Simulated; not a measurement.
## Band-structure calculation, with input and output: P

System: P (2 atoms in the cell).
Method: DFT LDA, scalar-relativistic, plane waves, PAW, no spin polarisation.

The structure derives from a Materials Project entry.

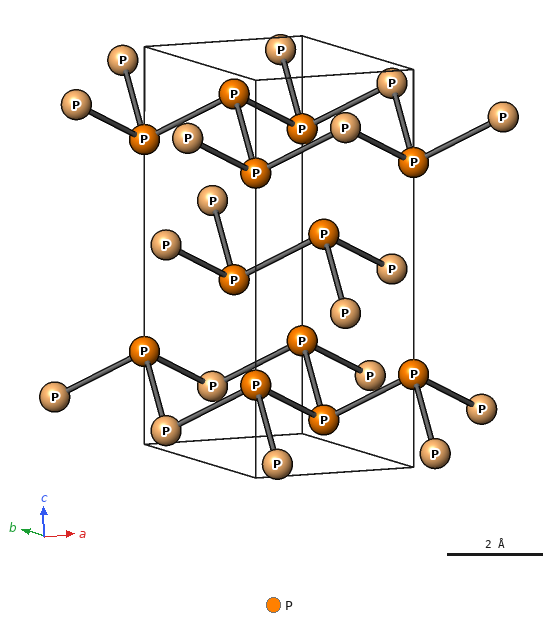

Figure 1. The input geometry (ball-and-stick view of the cell 3 times as large as that of the calculation, set on its symmetry axes, seen at an oblique angle; neighbours outside the cell are drawn fainter). Near neighbours in the crystal (not all of them lie inside the picture): P has 3 P at 2.30 Å.

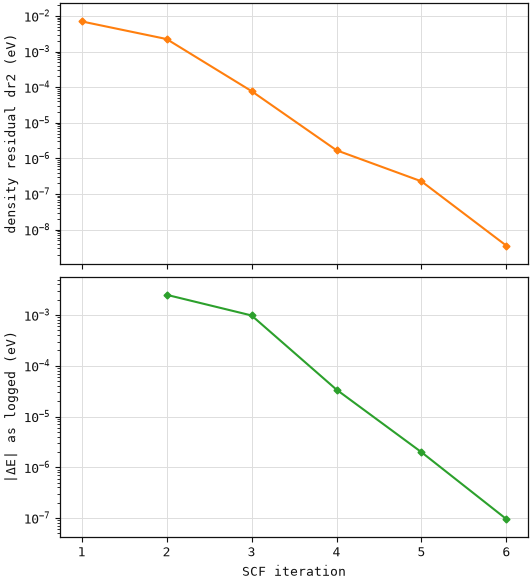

Figure 2. Convergence of the self-consistent field: density residual dr2 and size of the energy change against the SCF iteration. The residual falls at every step.

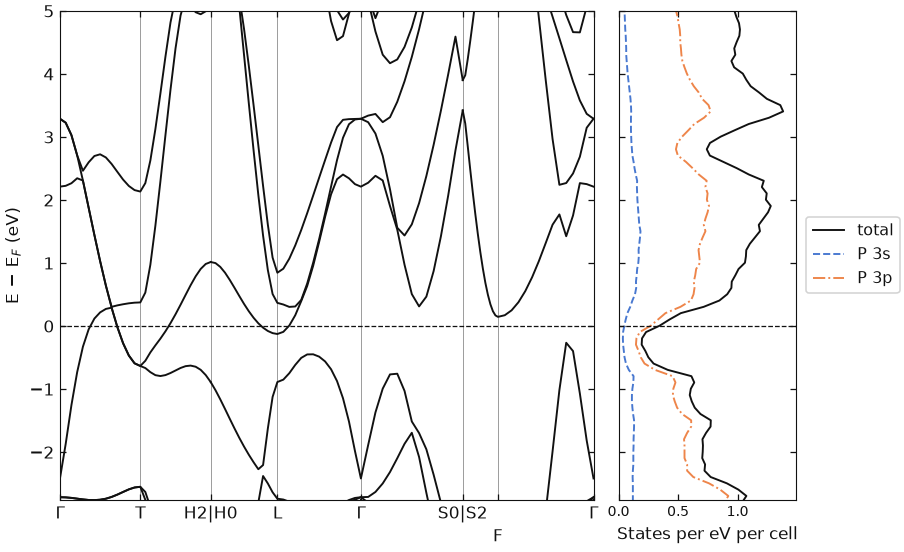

Figure 3. Band structure along Γ–T–H2|H0–L–Γ–S0|S2–F–Γ and density of states (projected on Löwdin-orthogonalised atomic shells), with energies from the Fermi level. Bands cross the Fermi level: a metal at this level of theory.

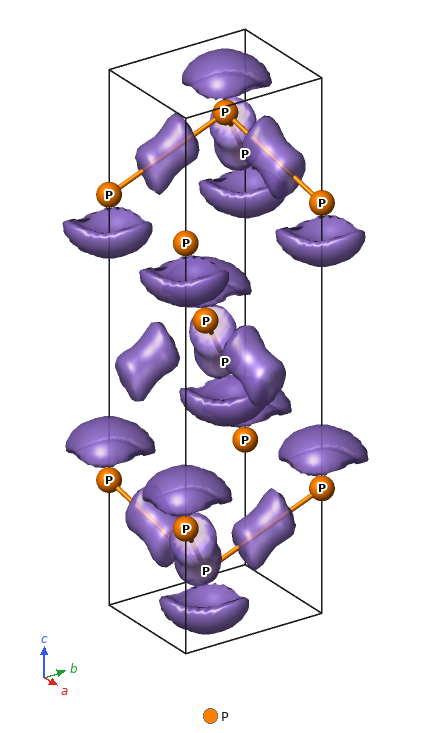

Figure 4. Isosurface of the ELF at 0.8 (purple), seen slightly off an axis. Only the valence region is drawn (cores and ρ < 0.01 e/Å³ removed). Sticks mark near contacts. The outline is the cell set on symmetry axes. Along the contacts the grid gives the following. Core electrons are frozen (PAW), so the fields are smoothed inside the atomic spheres.

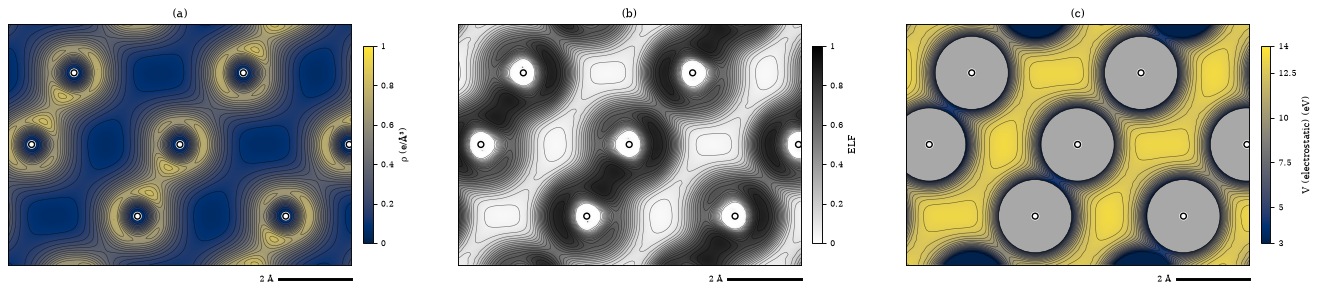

Figure 5. (a) valence pseudo-density; (b) ELF; (c) electrostatic potential energy of an electron on the (110) plane of the conventional cell. Circles mark the nuclei in the plane (P). Grey discs, where drawn, cover atomic cores. Atoms in the plane: P. P–P (2.30 Å): the density is about 0.67 e/Å³ at the midpoint, a local maximum along the line; the ELF peaks at about 0.90 between the atoms (a covalent bond). Away from the nuclei the density in this plane falls to 0.05 e/Å³ at its lowest. Outside the cores the potential energy rises away from the atoms and is highest about 2.0 Å from the nearest atoms; outside the discs it spans about 10 eV, and its zero is arbitrary.

The input and output of the run follow.

The input
```yaml
crystal:
  lattice:
    - [1.7135354986, 0.9893101814, 2.92343508]
    - [-1.7135354986, 0.9893101814, 2.92343508]
    - [0.0, -1.9786203627, 2.92343508]
  atoms:
    - { symbol: P, position: [0.2334860783, 0.2334860783, 0.2334860783] }
    - { symbol: P, position: [0.7665139217, 0.7665139217, 0.7665139217] }
basis:
  ecutwfc: 420
kpoints:
  mp_grid: { grid: [15, 15, 15] }
  band_path:
    path:
      - [[0.0, 0.0, 0.0], [0.5, 0.5, 0.5], [0.75698725, 0.24301275, 0.5]]
      - [[0.5, -0.24301275, 0.24301275], [0.5, 0.0, 0.0], [0.0, 0.0, 0.0], [0.37150638, -0.37150638, 0.0]]
      - [[0.62849362, 0.0, 0.37150638], [0.5, 0.0, 0.5], [0.0, 0.0, 0.0]]
    npoints: 14
hamiltonian:
  xc: lda
scf:
  occupations: { method: gaussian, width: 0.1 }
  n_extra_bands: 6
output:
  forces: true
  stress: true
  eigenvalues: true
  populations: true
  dos: { projected: true, de: 0.02, nscf_kmesh: { grid: [23, 23, 23] } }
  bader: true
  write_density: true
  write_potential: true
  elf: true
  volumetric_format: npy
```

Launch command:
```bash
dft run input.yaml --threads 1 --pin off --max-ram 2560MiB --backend cpu --events-out ev --progress --plain --runs-dir out
```

What the program printed
```
scf.n_extra_bands = 6 over 5 filled bands (N_el = 10.0): the run solves 11 bands
Engine: dft, aarch64-unknown-linux-gnu
Pseudopotentials: kind: paw
Pseudopotential: P, paw, valence charge 5, recommended cutoff 420 eV (normal), P.paw
Functional definition: SPW92
  exchange = slater_x
  correlation = pw_c
Crystal: 2 atoms, lattice volume = 29.735 Å³
Basis set: ecut = 420 eV, 561 PW (Γ)
Bands: 11, of which v1, the nominal top of the filled ones, is band 5 counted from 1 (4 counted from 0)
Symmetry: 12 space group operations
Space group: R-3m (ITA 166), of the structure as read, at distance tolerance 3.1e-5 Å
k-points: 344 of 3375
Non-local potential: P, projectors of the file, l = 0: 2, l = 1: 2, l = 2: 2
PAW form: soft (Blöchl's): semilocal exchange-correlation on the pseudo side does not see the compensation charge
PAW frozen core: P, regenerated for the run's functional, and the local potential with it (the file was generated under x = pbe(κ = 0.804, μ = 0.2195149727645171), c = pbe(β = 0.06672455060314922))
PAW one-centre angular grid: P, 110 points (default); XC on 64 Gauss nodes
Initial density: superposition of atomic densities (neutral atoms: chi_scale 0, normalization atom), corrected by the library's trained network
Initial wavefunctions: pseudopotential atomic-orbital guess
Functional: x = slater, c = lda
SCF iter   1: F=—  HF=-1452.016395 eV  |F-HF|=—  |Δ(HF+E_count)|=         —  Δρ=5.25e-3  dr2=7.00e-3  ethr=1.77e-3  ⟨swp⟩=6.3  Hψ=30743  notcnv=0  defer=11
preconditioner: auto → none  [metal: Δε(μ)=0.019 eV  Ē_g=13.054 eV  σ=0.100 eV  W_gap=0.11  n_scr=8 (ndim 8)  ℏωp=21.5 eV  f_vac=0.000  D(μ)=0.39/eV (n_scr^D=0)  sad-step TF]
SCF iter   2: F=—  HF=-1452.013898 eV  |F-HF|=—  |Δ(HF+E_count)|=   2.50e-3  Δρ=2.86e-3  dr2=2.24e-3  ethr=7.00e-5  ⟨swp⟩=1.5  Hψ=6986  notcnv=0  defer=23
SCF iter   3: F=—  HF=-1452.012919 eV  |F-HF|=—  |Δ(HF+E_count)|=   9.79e-4  Δρ=4.30e-4  dr2=7.73e-5  ethr=2.24e-5  ⟨swp⟩=2.5  Hψ=4978  notcnv=0  defer=23
SCF iter   4: F=—  HF=-1452.012885 eV  |F-HF|=—  |Δ(HF+E_count)|=   3.38e-5  Δρ=9.56e-5  dr2=1.69e-6  ethr=7.73e-7  ⟨swp⟩=2.5  Hψ=4744  notcnv=0  defer=23
SCF iter   5: F=—  HF=-1452.012884 eV  |F-HF|=—  |Δ(HF+E_count)|=   1.98e-6  Δρ=2.38e-5  dr2=2.27e-7  ethr=1.69e-8  ⟨swp⟩=2.4  Hψ=4862  notcnv=0  defer=23
SCF iter   6: F=-1452.012883 eV  HF=-1452.012883 eV  |F-HF|=2.57e-9  |Δ(HF+E_count)|=   9.51e-8  Δρ=3.22e-6  dr2=3.54e-9  ethr=1.00e-9  ⟨swp⟩=13.5  Hψ=27992  notcnv=0
SCF 1 converged in 6 iterations: F = -1452.012883 eV  dr2 = 3.54e-9
  greatest PAW one-centre occupation: 0.803 electrons in one spin orbital (limit 2), on the P atom at site 1 (counted from 0), in its partial waves of l = 0
NSCF: frozen V_eff on 101 k-points
NSCF: frozen V_eff on 1156 k-points
SCF converged after 6 iterations
Free energy (F): -1452.012883 eV
Harris-Foulkes:  -1452.012883 eV  (|F-HF|=2.57e-9)
Internal energy: -1452.010911 eV  (E = F + TS)
E sigma→0 (E₀):  -1452.011897 eV
Entropy (-TS):   -0.001972 eV (-0.986 meV/atom)
Fermi energy:    10.992145 eV
--- Per-component energies (eV) ---
  E_band       = 37.813352
  E_kinetic    = 144.013323
  E_local      = -62.505293  (includes V_loc(G=0)·N_el)
  E_nonlocal   = 69.909700
  E_hartree    = 13.423866
  E_xc         = -124.002426
  E_vxc        = -123.948357  (∫ρ·V_xc dr)
  E_paw        = -1079.949783  (= ΣΔE_a)
  E_vpaw       = -16.503682  (= ΣTr[D̂ρ^β])
  E_aug_tail   = 0.000007  (compensation charges beyond the density's cutoff)
  E_ewald      = -413.135007
  E_core_change = 0.234703  (= ΣΔE_core)
  E_smearing   = -0.001972  (= −TS)
  E_closure    = 0.000000  (closes the sum)
  Σ components = -1452.012883   (vs F -1452.012883, Δ=0.00e0)
--- Forces (eV/Å), atoms counted from 1 ---
  atom   1  P      0.00000000     0.00000000     0.00181798
  atom   2  P     -0.00000000    -0.00000000    -0.00181798
  max |Σ_I F_I| component: 3.47e-17 eV/Å
--- Stress (GPa, compression-positive) ---
       -0.012067       0.000000      -0.000000
        0.000000      -0.012067      -0.000000
       -0.000000      -0.000000      -0.045817
  P = ⅓ Tr σ = -0.0233 GPa (-0.233 kbar)
--- Band table (eV; the first three rows and the last of 344) ---
  k-point 0: bands = ["-5.8749", "8.2356", "8.2721", "8.2721", "8.5693", "13.1994", "14.2765", "14.2765", "16.4303", "16.4303", "17.4920"]
  k-point 1: bands = ["-5.7994", "7.1441", "8.2120", "8.2330", "9.4166", "13.3186", "14.2061", "14.2708", "15.9734", "16.0099", "16.7553"]
  k-point 2: bands = ["-5.5733", "5.7326", "8.1329", "8.1448", "10.0500", "13.3539", "13.7238", "14.1911", "15.4993", "15.9382", "16.5626"]
  k-point 343: bands = ["-3.0141", "-0.4724", "7.6322", "8.1770", "10.1471", "10.6919", "11.9742", "13.6704", "19.8591", "20.9143", "21.9765"]
--- Löwdin populations: 2 sites ---
  site symbol       q [e]
     0      P      4.9183
     1      P      4.9183
  spilling = 0.016347 (of n_electrons = 10.000000)
--- Bader charges: 2 sites ---
  site symbol  charge [e]  shift [e]
     0      P      0.0000     0.0000
     1      P      0.0000     0.0000
  estimated error of the sums over rays = 2.3e-4 e
```

File bader_charges.tsv
```
# site	symbol	x_ang	y_ang	z_ang	partial_charge_e	electrons	volume_ang3	relative_density_drop	shared_charge_e	partial_wave_shift_e
# quadrature_error_electrons = 2.3e-4
0	P	0.0000	0.0000	2.0477	0.00000	15.00000	14.87	-	0.00000	0.00000
1	P	0.0000	0.0000	6.7226	0.00000	15.00000	14.87	-	0.00000	0.00000
```

File populations.tsv
```
# site	symbol	l	j	q
# orbitals = lowdin
# n_electrons = 10.000000
# spilling = 0.016347
0	P	0_3S	-	1.605263
0	P	1_3P	-	3.313002
1	P	0_3S	-	1.605263
1	P	1_3P	-	3.313002
```

Summary

| quantity | value |
| --- | --- |
| outcome | converged |
| space group (tolerance 0.01 Å) | R-3m (166) |
| electrons treated | 10 |
| free energy | −1452.0129 eV |
| Fermi energy | 10.992 eV |
| gap on the k-point mesh | none (metallic) |
| pressure | −0.02 GPa |
| largest force (length of the vector) | 0.002 eV/Å |
| hardware | 1 thread of Arm Neoverse V2, 24 GiB of memory available, shared host |
| wall time | 30 s |
| peak memory | 0.46 GiB |
